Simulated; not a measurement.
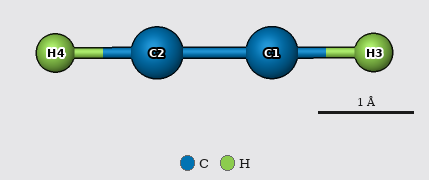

**Figure 1.** The structure (ball-and-stick view, seen at a tilt; atoms are numbered from 1 in the order of the input). Bond lengths as drawn: C–C 1.21 Å and C–H 1.07 Å.

**Single-point calculation of C₂H₂**

The run: single-point calculation of C₂H₂. Method and program: UKS PBE-D4/def2-TZVP.

The geometry comes from this level: PBE-D4/def2-TZVP.

Input file:
```yaml
crystal:
  periodic: [false, false, false]
  atoms:
    - {symbol: C, position_ang: [-0.112672, -0.209905, -0.554793]}
    - {symbol: C, position_ang: [0.112618, 0.209900, 0.554806]}
    - {symbol: H, position_ang: [-0.313851, -0.582315, -1.538578]}
    - {symbol: H, position_ang: [0.313906, 0.582320, 1.538564]}
basis:
  gaussian: {orbitals: def2-TZVP, initial_orbitals: start.molden}
magnetization: {spin_polarized: true, initial_magnetization: 0}
hamiltonian: {xc: pbe, dispersion: d4}
scf: {omitted_lower_state_checks: [starts]}
output: {orbitals: {seedname: orbitals}}
```

Machine: 4 threads of Arm Neoverse V1, 95 GiB of memory available, shared host.

Command:
```bash
dft run in.yaml --threads 4 --pin off --events-out ev --progress --plain --max-ram 3916MiB
```

Output:
```
Functional definition: PBE
  name "PBE"
  cite "Perdew, Burke & Ernzerhof, Phys. Rev. Lett. 77, 3865 (1996) doi:10.1103/PhysRevLett.77.3865"
  parent pbe
  parameter kappa = 0.804
  parameter beta = 0.06672455060314922
  exchange = pbe_x(kappa = kappa, mu = beta*pi^2/3)
  correlation = pbe_c(beta = beta)
these checks for a lower state are left out or cut short: starts
448 factors; their error is unknown
mean field evaluation 1: about -2102.0984 eV, gradient 3.6e0 eV
mean field evaluation 2: about -2102.1288 eV, gradient 2.7e-2 eV
mean field evaluation 4: about -2102.1133 eV, gradient 1.9e-4 eV
mean field evaluation 8: about -2102.1133 eV, gradient 1.9e-5 eV
mean field -2102.11326728 eV, -77.2512377089 hartree, gradient 1.9e-5 eV, S^2 0.000000; 0 other end points of the search recorded, 0 dependent functions left out
reference -2102.11329557 eV, -77.2512387485 hartree; 7, 7 occupied and 67, 67 virtual orbitals, 448 factors
Total energy: -2102.14288065 eV, -77.2523259803 hartree
Checks for a lower state left out: starts
```

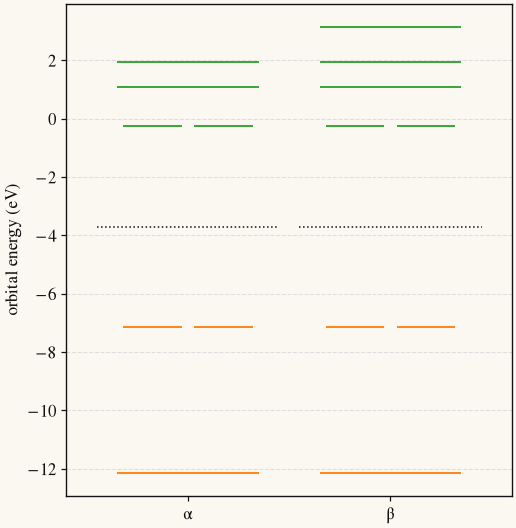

**Figure 2.** Orbital energies near the frontier for α and β spins; the dotted line parts filled from empty levels, and levels within 0.02 eV of each other stand side by side. α: highest filled −7.13 eV, lowest empty −0.26 eV, 6.87 eV apart; β: highest filled −7.13 eV, lowest empty −0.26 eV, 6.87 eV apart.

Summary:

```json
{"quantity": "outcome", "value": "converged"}
{"quantity": "total energy", "value": "−2102.1429 eV"}
{"quantity": "mean-field energy", "value": "−2102.1133 eV"}
{"quantity": "dispersion energy", "value": "−0.0296 eV"}
{"quantity": "SCF solution under orbital rotations", "value": "stable"}
{"quantity": "HOMO", "value": "−7.13 eV"}
{"quantity": "LUMO", "value": "−0.26 eV"}
{"quantity": "peak memory", "value": "0.2 GiB"}
```

The PBE-D4/def2-TZVP single point behind this (4 atoms in its input) took 0.4 s of wall time on 4 threads of Arm Neoverse V1. The machine was shared, and the program was a development build.
